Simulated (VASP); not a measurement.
# Band structure of Bi₂Se₃ by PBEsol and TB-mBJ

Paraguanajuatite (Bi₂Se₃), trigonal, space group R3̄m (No. 166), a = 4.129 Å and c = 28.557 Å. The same cell and path were run with PBEsol and TB-mBJ in VASP. Each set has its zero at its own valence-band top.

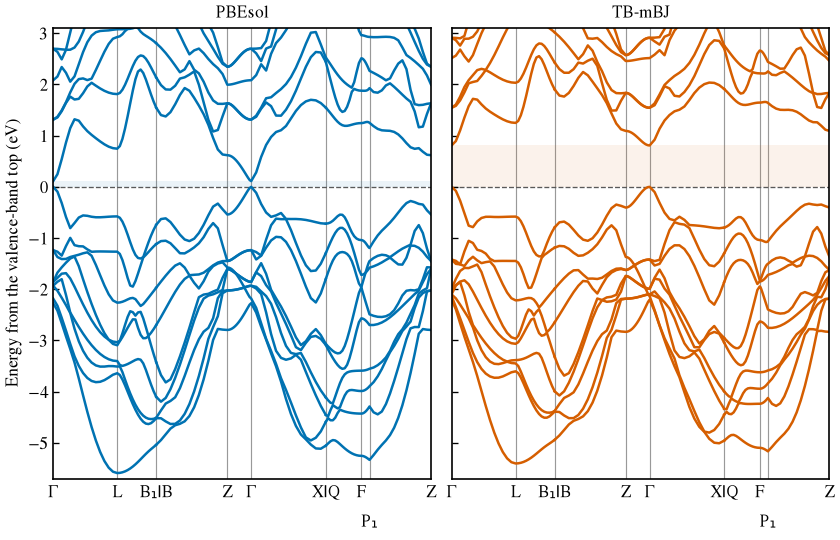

| functional | gap on the path (eV) | smallest vertical gap (eV) | valence top | conduction bottom |
| --- | --- | --- | --- | --- |
| PBEsol | 0.11 | 0.11 | Γ | Γ |
| TB-mBJ | 0.81 | 0.81 | Γ | Γ |

TB-mBJ gives the widest gap on this path, 0.81 eV, and PBEsol the narrowest, 0.11 eV: 0.70 eV apart. Both band edges stay at the same points. Spin–orbit coupling is left out; with Bi in the crystal it would split and shift some of these bands, gaps included.

Values given without a source come from calculations.

What the underlying runs cost (VASP, SCF and bands, Bi2Se3, 5 atoms, k-mesh 6×6×6, cutoff 400 eV), all on 4 MPI ranks of Intel Xeon 6975P-C (Granite Rapids), shared host:

| level | wall time |
| --- | --- |
| PBEsol | 4.2 min |
| TB-mBJ | 7.3 min |
